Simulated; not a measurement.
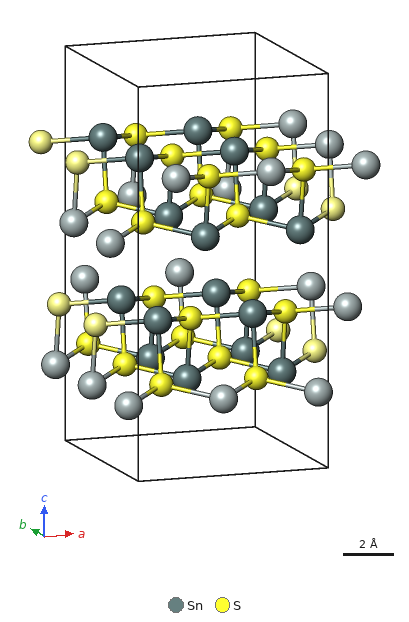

Figure 1. The input geometry (ball-and-stick view of the 2 × 2 repeat of the cell, with the vacuum cut short, seen slightly off an axis; neighbours outside the cell are drawn fainter). An atom can appear more than once, as a periodic image. Near neighbours in the periodic cell (some may lie outside the picture): Sn has 3 S at 2.60 to 2.71 Å; S has 3 Sn at 2.60 to 2.71 Å.

Geometry relaxation, with input and output: SnS (part 1 of 2)

The run: geometry relaxation of SnS (slab, 8 atoms in the cell). Method and program: DFT PBE+D3(BJ), scalar-relativistic, plane waves, PAW, no spin polarisation.

The structure derives from an entry of the Crystallography Open Database. The input holds or restrains some coordinates. Forces given for the steps count only the free coordinates. It belongs to a series of runs on one base structure; here: bilayer, upper layer shifted by (0, 0.5).

### Log
```
Warning: crystal.symmetry: narrowed to the stabiliser of the relax constraints — unitary ops 4 → 2; lowered at sites 0, 3, 4, 7 (the operations that carried what is held of a site onto what its image site leaves free; the constrained walk keeps no symmetry that its constraints do not admit)
Warning: output.stress: scf.convergence.dr2_threshold = 1e-7 eV (the SCF's general default) is looser than the 8e-10 eV advised for a printed stress (1e-10 eV for each atom of the cell: 8). What an SCF threshold leaves in a stress goes as its square root, and in the free energy as the threshold itself, and one threshold admits the most on a small cell: of the crystals measured, under no hybrid functional and no lock of the moments, on runs that ended without the residual-converged pass, on stresses that held no estimate of that error, the worst erred by over 100 MPa in a component at 1e-7 eV an atom and by under 5 at 1e-10. Every solve of this run answers to scf.convergence.dr2_threshold, and the tensor of one is reported: a single SCF on the reported geometry and on this run's grids (its basis.xc_grid and basis.ecutrho_ratio typed), with scf.convergence.dr2_threshold at 8e-10 eV or tighter, prints it and tightens no other solve. Else set scf.convergence.dr2_threshold to 8e-10 eV or tighter. The threshold is an SCF's pass mark: one that does not reach it within its budget of iterations ends unconverged, or closes short of it on a stop that the run arms, and scf.convergence.dr2_threshold's page says what that costs each kind of run
Engine: dft, aarch64-unknown-linux-gnu
Pseudopotentials: kind: paw
Pseudopotential: Sn, paw, valence charge 14, recommended cutoff 420 eV (normal), Sn.paw
Pseudopotential: S, paw, valence charge 6, recommended cutoff 420 eV (normal), S.paw
Functional definition: PBE
  parameter kappa = 0.804
  parameter beta = 0.06672455060314922
  exchange = pbe_x(kappa = kappa, mu = beta*pi^2/3)
  correlation = pbe_c(beta = beta)
Crystal: 8 atoms, lattice volume = 788.368 Å³
Basis set: ecut = 420 eV, 15347 PW (Γ), exchange–correlation on 60×60×600 points (8 copies of the dense FFT grid, shifted against one another)
Bands: 48, of which v1, the nominal top of the filled ones, is band 40 counted from 1 (39 counted from 0)
Symmetry: 2 space group operations
k-points: 20 of 48 (time reversal used)
Non-local potential: Sn, projectors of the file, l = 0: 2, l = 1: 2, l = 2: 2, l = 3: 2
Non-local potential: S, projectors of the file, l = 0: 2, l = 1: 2, l = 2: 2
PAW form: soft (Blöchl's): semilocal exchange-correlation on the pseudo side does not see the compensation charge
PAW one-centre angular grid: Sn, 590 points (default); XC on 64 Gauss nodes
PAW one-centre angular grid: S, 110 points (default); XC on 64 Gauss nodes
Initial density: superposition of atomic densities (neutral atoms: chi_scale 0, normalization atom), corrected by the library's trained network
Initial wavefunctions: pseudopotential atomic-orbital guess
Functional: x = pbe(κ = 0.804, μ = 0.2195149727645171), c = pbe(β = 0.06672455060314922)
SCF iter   1: F=—  HF=-27710.573967 eV  |F-HF|=—  |Δ(HF+E_count)|=         —  Δρ=1.06e-3  dr2=5.05e-2  ethr=1.77e-3  ⟨swp⟩=11.8  Hψ=5503  notcnv=0  defer=1
preconditioner: auto → Resta (q_TF=auto, 1.863 Å⁻¹)  ε∞=1.5  [insulator: Δε(μ)=1.309 eV  Ē_g=16.001 eV  σ=0.020 eV  W_gap=1.00  n_scr=90 (ndim 8)  ℏωp=11.8 eV  f_vac=0.703  D(μ)=0.00/eV (n_scr^D=0)  ε∞_Penn≈1.5  vacuum switching on, ρ_ref=1.9e-2 e/Å³]
SCF iter   2: F=—  HF=-27710.577905 eV  |F-HF|=—  |Δ(HF+E_count)|=   3.94e-3  Δρ=1.04e-3  dr2=9.91e-2  ethr=6.32e-5  ⟨swp⟩=4.7  Hψ=2450  notcnv=0  defer=63
SCF iter   3: F=—  HF=-27710.565719 eV  |F-HF|=—  |Δ(HF+E_count)|=   1.22e-2  Δρ=3.60e-4  dr2=2.98e-3  ethr=6.32e-5  ⟨swp⟩=3.9  Hψ=1370  notcnv=0  defer=63
SCF iter   4: F=—  HF=-27710.565767 eV  |F-HF|=—  |Δ(HF+E_count)|=   4.76e-5  Δρ=1.72e-4  dr2=2.16e-4  ethr=3.73e-6  ⟨swp⟩=3.6  Hψ=1915  notcnv=0  defer=63
SCF iter   5: F=—  HF=-27710.565722 eV  |F-HF|=—  |Δ(HF+E_count)|=   4.52e-5  Δρ=5.19e-5  dr2=2.42e-5  ethr=2.70e-7  ⟨swp⟩=2.9  Hψ=1985  notcnv=0  defer=63
SCF iter   6: F=—  HF=-27710.565751 eV  |F-HF|=—  |Δ(HF+E_count)|=   2.88e-5  Δρ=2.03e-5  dr2=1.97e-5  ethr=3.03e-8  ⟨swp⟩=3.5  Hψ=2008  notcnv=0  defer=63
SCF iter   7: F=—  HF=-27710.565753 eV  |F-HF|=—  |Δ(HF+E_count)|=   2.27e-6  Δρ=1.52e-5  dr2=2.26e-5  ethr=2.47e-8  ⟨swp⟩=2.3  Hψ=1186  notcnv=0  defer=63
SCF iter   8: F=-27710.565750 eV  HF=-27710.565751 eV  |F-HF|=1.04e-6  |Δ(HF+E_count)|=   1.64e-6  Δρ=5.70e-6  dr2=1.48e-6  ethr=3.12e-9  ⟨swp⟩=23.8  Hψ=11099  notcnv=0
WARN: dispersion: an atom stands within reach of a switch of its C6 between two reference coordination numbers of its element: through that C6 alone, e_disp changes by 0.025 eV or more while the distances to its neighbours run over a stretch of 0.05 Å that contains this geometry (sites counted from 0 in the run's list of atoms or, in a supercell that it derives, in that cell's: here a list of 8) — site 3 (Sn): coordination number 3.670 (about 3.42 to 3.92 with every neighbour 0.05 Å farther or nearer), switch near 3.419 between the references 3.912 (weight 0.88) and 2.926 (weight 0.12), e_disp changing by some 0.03 eV; site 4 (Sn): coordination number 3.670 (about 3.42 to 3.92 with every neighbour 0.05 Å farther or nearer), switch near 3.419 between the references 3.912 (weight 0.88) and 2.926 (weight 0.12), e_disp changing by some 0.03 eV; some 0.05 eV in sum. This is how the published method behaves, and the energy and the forces stay consistent. Where you compare this geometry's total energy with another's, compare their components.e_disp too, and, where the geometries are yours to choose, keep both on one side of the switch, which a site's coordination number tells: a relaxation that ends in reach of it can search the other side under relax.adjacent_minimum: search, except where no move that the cell, the constraints and the symmetry allow carries the atom there
SCF 1 converged in 8 iterations: F = -27710.565750 eV  dr2 = 1.48e-6
  greatest PAW one-centre occupation: 0.992 electrons in one spin orbital (limit 2), on the Sn atom at site 4 (counted from 0), in its partial waves of l = 2
relax step   1: F+E_penalty+E_count = -27710.56575025 eV  Δ(F+E_penalty+E_count) = +0.000e0 eV  max|allowed force component| = 1.113e-1 eV/Å  Δτ_max = 0.0000 Å  (8 SCF iters, dr2 threshold 2.50e-6 eV, accepted)
Initial density: handed on by an earlier stage of this run
Initial wavefunctions: those handed on with the density
iter 1 solved again at ethr=2.40e-4 eV; its pass at ethr=3.10e-3 eV (dr2=1.92e-1 eV) is discarded
SCF iter   1: F=—  HF=-27710.655697 eV  |F-HF|=—  |Δ(HF+E_count)|=         —  Δρ=4.80e-3  dr2=1.93e-1  ethr=2.40e-4  ⟨swp⟩=2.0  Hψ=4659  notcnv=0  defer=43
preconditioner: auto → Resta (q_TF=auto, 1.863 Å⁻¹)  ε∞=1.5  [insulator: Δε(μ)=1.169 eV  Ē_g=16.024 eV  σ=0.020 eV  W_gap=1.00  n_scr=90 (ndim 8)  ℏωp=11.8 eV  f_vac=0.713  D(μ)=0.00/eV (n_scr^D=0)  ε∞_Penn≈1.5  vacuum switching on, ρ_ref=1.9e-2 e/Å³]
SCF iter   2: F=—  HF=-27710.641052 eV  |F-HF|=—  |Δ(HF+E_count)|=   1.46e-2  Δρ=2.29e-3  dr2=1.28e-1  ethr=2.40e-4  ⟨swp⟩=3.5  Hψ=1473  notcnv=0  defer=43
SCF iter   3: F=—  HF=-27710.642552 eV  |F-HF|=—  |Δ(HF+E_count)|=   1.50e-3  Δρ=2.07e-3  dr2=1.36e-1  ethr=1.60e-4  ⟨swp⟩=4.5  Hψ=1711  notcnv=0  defer=48
SCF iter   4: F=—  HF=-27710.628075 eV  |F-HF|=—  |Δ(HF+E_count)|=   1.45e-2  Δρ=5.32e-4  dr2=1.35e-3  ethr=1.60e-4  ⟨swp⟩=3.2  Hψ=1423  notcnv=0  defer=53
SCF iter   5: F=—  HF=-27710.628219 eV  |F-HF|=—  |Δ(HF+E_count)|=   1.44e-4  Δρ=1.32e-4  dr2=1.45e-3  ethr=1.69e-6  ⟨swp⟩=3.0  Hψ=2082  notcnv=0  defer=56
SCF iter   6: F=—  HF=-27710.628197 eV  |F-HF|=—  |Δ(HF+E_count)|=   2.24e-5  Δρ=9.37e-5  dr2=1.03e-3  ethr=1.69e-6  ⟨swp⟩=2.8  Hψ=1294  notcnv=0  defer=56
SCF iter   7: F=—  HF=-27710.628122 eV  |F-HF|=—  |Δ(HF+E_count)|=   7.47e-5  Δρ=4.62e-5  dr2=1.42e-4  ethr=1.29e-6  ⟨swp⟩=2.0  Hψ=1143  notcnv=0  defer=56
SCF iter   8: F=—  HF=-27710.627793 eV  |F-HF|=—  |Δ(HF+E_count)|=   3.29e-4  Δρ=1.79e-5  dr2=1.89e-5  ethr=1.78e-7  ⟨swp⟩=2.0  Hψ=1282  notcnv=0  defer=56
SCF iter   9: F=—  HF=-27710.627791 eV  |F-HF|=—  |Δ(HF+E_count)|=   1.13e-6  Δρ=5.05e-6  dr2=1.00e-6  ethr=2.36e-8  ⟨swp⟩=2.7  Hψ=1448  notcnv=0  defer=56
SCF iter  10: F=-27710.627791 eV  HF=-27710.627791 eV  |F-HF|=1.58e-8  |Δ(HF+E_count)|=   5.97e-9  Δρ=1.91e-6  dr2=4.41e-8  ethr=9.67e-10  ⟨swp⟩=24.6  Hψ=10522  notcnv=0
SCF 2 converged in 10 iterations: F = -27710.627791 eV  dr2 = 4.41e-8
  greatest PAW one-centre occupation: 0.992 electrons in one spin orbital (limit 2), on the Sn atom at site 3 (counted from 0), in its partial waves of l = 2
relax step   2: F+E_penalty+E_count = -27710.62779148 eV  Δ(F+E_penalty+E_count) = -6.204e-2 eV  max|allowed force component| = 6.088e-2 eV/Å  Δτ_max = 0.1941 Å  (10 SCF iters, dr2 threshold 7.74e-7 eV, accepted)
SCF iter   1: F=—  HF=-27710.674877 eV  |F-HF|=—  |Δ(HF+E_count)|=         —  Δρ=4.61e-3  dr2=1.86e-1  ethr=2.31e-3  ⟨swp⟩=7.5  Hψ=3393  notcnv=0
preconditioner: auto → Resta (q_TF=auto, 1.863 Å⁻¹)  ε∞=1.5  [insulator: Δε(μ)=0.985 eV  Ē_g=16.076 eV  σ=0.020 eV  W_gap=1.00  n_scr=90 (ndim 8)  ℏωp=11.8 eV  f_vac=0.720  D(μ)=0.00/eV (n_scr^D=0)  ε∞_Penn≈1.5  vacuum switching on, ρ_ref=1.9e-2 e/Å³]
SCF iter   2: F=—  HF=-27710.659273 eV  |F-HF|=—  |Δ(HF+E_count)|=   1.56e-2  Δρ=2.24e-3  dr2=1.13e-1  ethr=2.33e-4  ⟨swp⟩=4.0  Hψ=1919  notcnv=0  defer=54
SCF iter   3: F=—  HF=-27710.661688 eV  |F-HF|=—  |Δ(HF+E_count)|=   2.42e-3  Δρ=1.99e-3  dr2=1.29e-1  ethr=1.42e-4  ⟨swp⟩=4.8  Hψ=1733  notcnv=0  defer=54
SCF iter   4: F=—  HF=-27710.648067 eV  |F-HF|=—  |Δ(HF+E_count)|=   1.36e-2  Δρ=5.85e-4  dr2=4.87e-3  ethr=1.42e-4  ⟨swp⟩=3.5  Hψ=1465  notcnv=0  defer=54
SCF iter   5: F=—  HF=-27710.648942 eV  |F-HF|=—  |Δ(HF+E_count)|=   8.75e-4  Δρ=3.12e-4  dr2=1.39e-2  ethr=6.08e-6  ⟨swp⟩=3.4  Hψ=1714  notcnv=0  defer=54
SCF iter   6: F=—  HF=-27710.647789 eV  |F-HF|=—  |Δ(HF+E_count)|=   1.15e-3  Δρ=9.00e-5  dr2=1.19e-4  ethr=6.08e-6  ⟨swp⟩=2.6  Hψ=1278  notcnv=0  defer=54
SCF iter   7: F=—  HF=-27710.647707 eV  |F-HF|=—  |Δ(HF+E_count)|=   8.14e-5  Δρ=3.93e-5  dr2=8.45e-6  ethr=1.49e-7  ⟨swp⟩=3.1  Hψ=1914  notcnv=0  defer=54
SCF iter   8: F=—  HF=-27710.647712 eV  |F-HF|=—  |Δ(HF+E_count)|=   4.75e-6  Δρ=1.58e-5  dr2=4.78e-6  ethr=1.06e-8  ⟨swp⟩=3.0  Hψ=2002  notcnv=0  defer=54
SCF iter   9: F=—  HF=-27710.647711 eV  |F-HF|=—  |Δ(HF+E_count)|=   4.85e-7  Δρ=4.86e-6  dr2=3.92e-7  ethr=5.98e-9  ⟨swp⟩=3.8  Hψ=1981  notcnv=0  defer=54
SCF iter  10: F=-27710.647711 eV  HF=-27710.647711 eV  |F-HF|=2.96e-9  |Δ(HF+E_count)|=   2.32e-8  Δρ=1.60e-6  dr2=2.03e-8  ethr=2.90e-10  ⟨swp⟩=25.0  Hψ=10372  notcnv=0
SCF 3 converged in 10 iterations: F = -27710.647711 eV  dr2 = 2.03e-8
relax step   3: F+E_penalty+E_count = -27710.64771137 eV  Δ(F+E_penalty+E_count) = -1.992e-2 eV  max|allowed force component| = 6.917e-2 eV/Å  Δτ_max = 0.1967 Å  (10 SCF iters, dr2 threshold 2.32e-7 eV, accepted)
SCF iter   1: F=—  HF=-27710.653397 eV  |F-HF|=—  |Δ(HF+E_count)|=         —  Δρ=8.52e-4  dr2=6.41e-3  ethr=7.61e-5  ⟨swp⟩=6.0  Hψ=2542  notcnv=0  defer=52
preconditioner: auto → Resta (q_TF=auto, 1.863 Å⁻¹)  ε∞=1.5  [insulator: Δε(μ)=1.006 eV  Ē_g=16.051 eV  σ=0.020 eV  W_gap=1.00  n_scr=90 (ndim 8)  ℏωp=11.8 eV  f_vac=0.717  D(μ)=0.00/eV (n_scr^D=0)  ε∞_Penn≈1.5  vacuum switching on, ρ_ref=1.9e-2 e/Å³]
SCF iter   2: F=—  HF=-27710.652535 eV  |F-HF|=—  |Δ(HF+E_count)|=   8.61e-4  Δρ=4.26e-4  dr2=2.40e-3  ethr=8.02e-6  ⟨swp⟩=3.1  Hψ=1974  notcnv=0  defer=52
SCF iter   3: F=—  HF=-27710.653202 eV  |F-HF|=—  |Δ(HF+E_count)|=   6.66e-4  Δρ=3.41e-4  dr2=8.83e-3  ethr=3.00e-6  ⟨swp⟩=4.3  Hψ=1930  notcnv=0  defer=52  recentre
SCF iter   4: F=—  HF=-27710.652393 eV  |F-HF|=—  |Δ(HF+E_count)|=   8.09e-4  Δρ=1.42e-4  dr2=6.95e-4  ethr=3.00e-6  ⟨swp⟩=3.2  Hψ=1370  notcnv=0  defer=52
SCF iter   5: F=—  HF=-27710.652281 eV  |F-HF|=—  |Δ(HF+E_count)|=   1.11e-4  Δρ=6.77e-5  dr2=2.11e-4  ethr=8.68e-7  ⟨swp⟩=2.5  Hψ=1316  notcnv=0  defer=52
SCF iter   6: F=—  HF=-27710.652263 eV  |F-HF|=—  |Δ(HF+E_count)|=   1.85e-5  Δρ=2.64e-5  dr2=4.53e-6  ethr=2.64e-7  ⟨swp⟩=2.8  Hψ=1300  notcnv=0  defer=52
SCF iter   7: F=-27710.652263 eV  HF=-27710.652263 eV  |F-HF|=2.21e-7  |Δ(HF+E_count)|=   4.79e-7  Δρ=8.66e-6  dr2=7.83e-7  ethr=1.79e-9  ⟨swp⟩=27.1  Hψ=11626  notcnv=0
SCF 4 converged in 7 iterations: F = -27710.652263 eV  dr2 = 7.83e-7
relax step   4: F+E_penalty+E_count = -27710.65226316 eV  Δ(F+E_penalty+E_count) = -4.552e-3 eV  max|allowed force component| = 3.211e-2 eV/Å  Δτ_max = 0.0439 Å  (7 SCF iters, dr2 threshold 1.43e-6 eV, accepted)
SCF iter   1: F=—  HF=-27710.652798 eV  |F-HF|=—  |Δ(HF+E_count)|=         —  Δρ=2.42e-4  dr2=6.13e-4  ethr=6.86e-6  ⟨swp⟩=4.0  Hψ=2204  notcnv=0  defer=52
preconditioner: auto → Resta (q_TF=auto, 1.863 Å⁻¹)  ε∞=1.5  [insulator: Δε(μ)=1.022 eV  Ē_g=16.052 eV  σ=0.020 eV  W_gap=1.00  n_scr=90 (ndim 8)  ℏωp=11.8 eV  f_vac=0.717  D(μ)=0.00/eV (n_scr^D=0)  ε∞_Penn≈1.5  vacuum switching on, ρ_ref=1.9e-2 e/Å³]
SCF iter   2: F=—  HF=-27710.652768 eV  |F-HF|=—  |Δ(HF+E_count)|=   2.99e-5  Δρ=1.20e-4  dr2=5.28e-4  ethr=7.66e-7  ⟨swp⟩=3.1  Hψ=1678  notcnv=0  defer=52
SCF iter   3: F=—  HF=-27710.652735 eV  |F-HF|=—  |Δ(HF+E_count)|=   3.32e-5  Δρ=1.09e-4  dr2=2.92e-4  ethr=6.61e-7  ⟨swp⟩=2.2  Hψ=1127  notcnv=0  defer=52
SCF iter   4: F=—  HF=-27710.652709 eV  |F-HF|=—  |Δ(HF+E_count)|=   2.56e-5  Δρ=4.40e-5  dr2=2.60e-5  ethr=3.65e-7  ⟨swp⟩=2.1  Hψ=1177  notcnv=0  defer=52
SCF iter   5: F=—  HF=-27710.652621 eV  |F-HF|=—  |Δ(HF+E_count)|=   8.85e-5  Δρ=1.33e-5  dr2=3.90e-6  ethr=3.25e-8  ⟨swp⟩=2.2  Hψ=1285  notcnv=0  defer=52
SCF iter   6: F=—  HF=-27710.652621 eV  |F-HF|=—  |Δ(HF+E_count)|=   4.20e-9  Δρ=3.06e-6  dr2=4.56e-7  ethr=4.88e-9  ⟨swp⟩=3.2  Hψ=1681  notcnv=0  defer=52
SCF iter   7: F=-27710.652621 eV  HF=-27710.652621 eV  |F-HF|=9.75e-8  |Δ(HF+E_count)|=   1.16e-8  Δρ=2.25e-6  dr2=1.21e-7  ethr=2.78e-10  ⟨swp⟩=23.2  Hψ=9894  notcnv=0
SCF 5 converged in 7 iterations: F = -27710.652621 eV  dr2 = 1.21e-7
relax step   5: F+E_penalty+E_count = -27710.65262085 eV  Δ(F+E_penalty+E_count) = -3.577e-4 eV  max|allowed force component| = 3.590e-3 eV/Å  Δτ_max = 0.0135 Å  (7 SCF iters, dr2 threshold 2.22e-7 eV, accepted)
iter 1 solved again at ethr=1.50e-10 eV; its pass at ethr=3.10e-3 eV (dr2=1.20e-7 eV) is discarded
SCF iter   1: F=—  HF=-27710.652688 eV  |F-HF|=—  |Δ(HF+E_count)|=         —  Δρ=2.27e-6  dr2=1.21e-7  ethr=1.50e-10  ⟨swp⟩=1.0  Hψ=2400  notcnv=0
preconditioner: auto → Resta (q_TF=auto, 1.863 Å⁻¹)  ε∞=1.5  [insulator: Δε(μ)=1.021 eV  Ē_g=16.052 eV  σ=0.020 eV  W_gap=1.00  n_scr=90 (ndim 8)  ℏωp=11.8 eV  f_vac=0.717  D(μ)=0.00/eV (n_scr^D=0)  ε∞_Penn≈1.5  vacuum switching on, ρ_ref=1.9e-2 e/Å³]
SCF iter   2: F=—  HF=-27710.652621 eV  |F-HF|=—  |Δ(HF+E_count)|=   6.65e-5  Δρ=2.01e-6  dr2=6.15e-7  ethr=1.50e-10  ⟨swp⟩=2.5  Hψ=1827  notcnv=0
SCF iter   3: F=-27710.652621 eV  HF=-27710.652621 eV  |F-HF|=3.14e-8  |Δ(HF+E_count)|=   5.19e-8  Δρ=9.78e-7  dr2=3.75e-8  ethr=1.25e-10  ⟨swp⟩=13.1  Hψ=9101  notcnv=0
SCF 6 converged in 3 iterations: F = -27710.652621 eV  dr2 = 3.75e-8
relax step   6: F+E_penalty+E_count = -27710.65262091 eV  Δ(F+E_penalty+E_count) = -6.116e-8 eV  max|allowed force component| = 3.614e-3 eV/Å  Δτ_max = 0.0000 Å  (3 SCF iters, accepted)
```

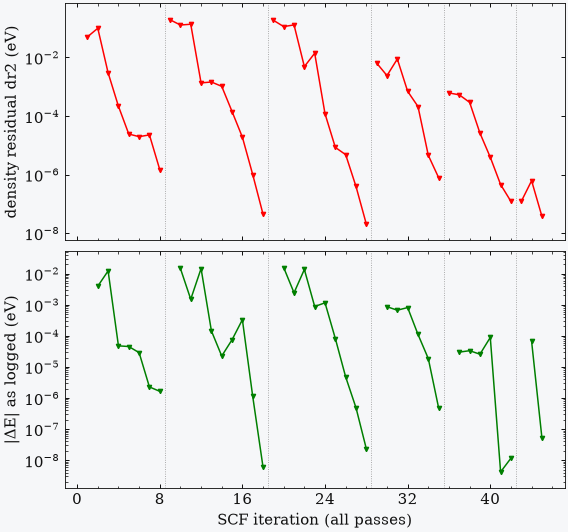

Figure 2. Convergence of the self-consistent field: density residual dr2 and size of the energy change against the SCF iteration. The dotted lines part the SCF passes of the relaxation: geometry steps, rejected trials and re-solves on a re-selected basis. The 6 passes take 3 to 10 iterations each, 45 in all.

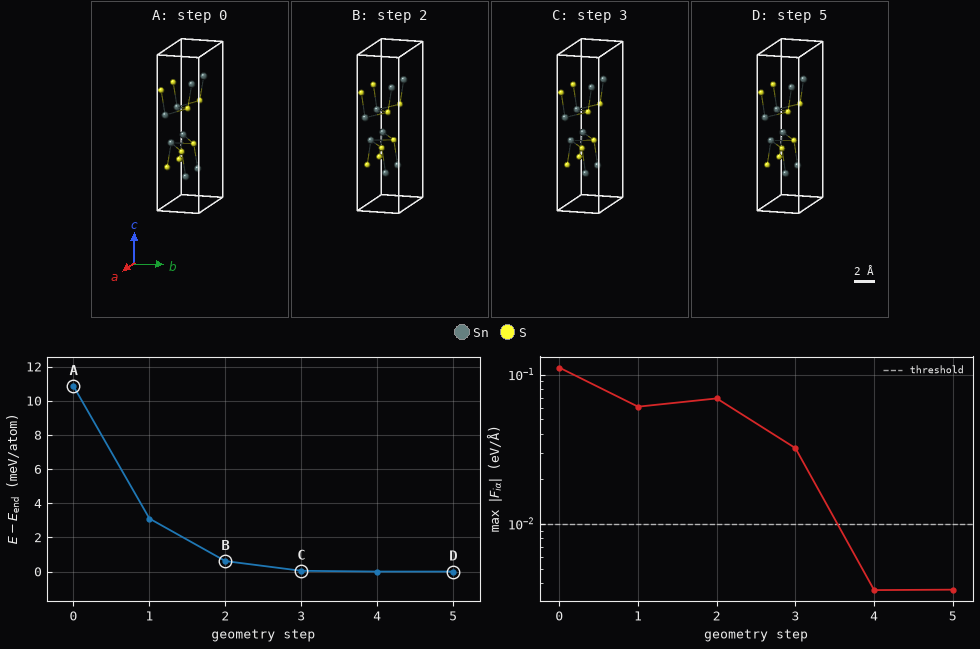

Figure 3. Frames of the restrained relaxation (ball-and-stick view of the 2 × 1 repeat of the cell, with the vacuum cut short, seen slightly off an axis) above the curves, on which the letters mark them (the first geometry is step 0 here and step 1 in the log).

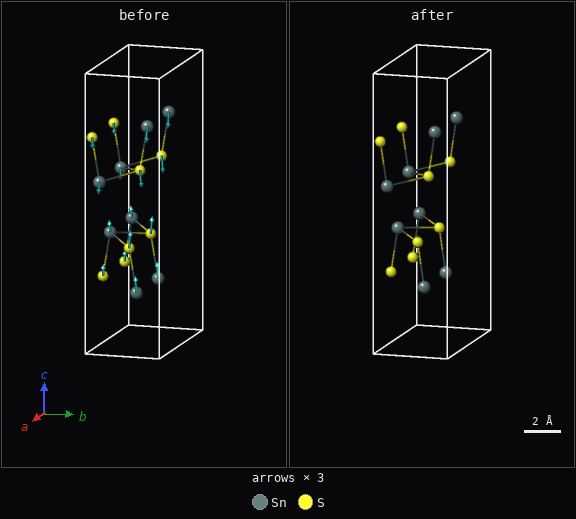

Figure 4. Before (left) and after (right) the restrained relaxation, at one scale (ball-and-stick view of the 2 × 1 repeat of the cell, with the vacuum cut short, seen slightly off an axis). The teal arrows give the displacements, magnified 3 times. Over 5 geometry steps the energy falls by 10.9 meV per atom. Largest force component: 0.11 eV/Å at the start, 0.0036 eV/Å at the end. The largest moves, 0.35 Å, are those of S3 and S6. By element the largest moves are S 0.35 Å, Sn 0.33 Å. The cell doesn't change. Among the contacts that change: S3–Sn4 2.712 → 2.735 Å, S7–Sn8 2.712 → 2.719 Å. Among the angles that change: Sn1–S3–Sn4 104.4° → 101.6°. (Atoms are counted from 1 in the order of the input.)

Timing: the PBE+D3(BJ) relaxation behind this (8 atoms in its input) needed 5 min (wall time) on 2 threads of Arm Neoverse V2, with a peak memory of 1.5 GiB. The command was `dft run input.yaml --threads 2 --pin off --max-ram 5120MiB --backend cpu --events-out ev --progress --plain --runs-dir out`. The host was shared, and the program was a development build.
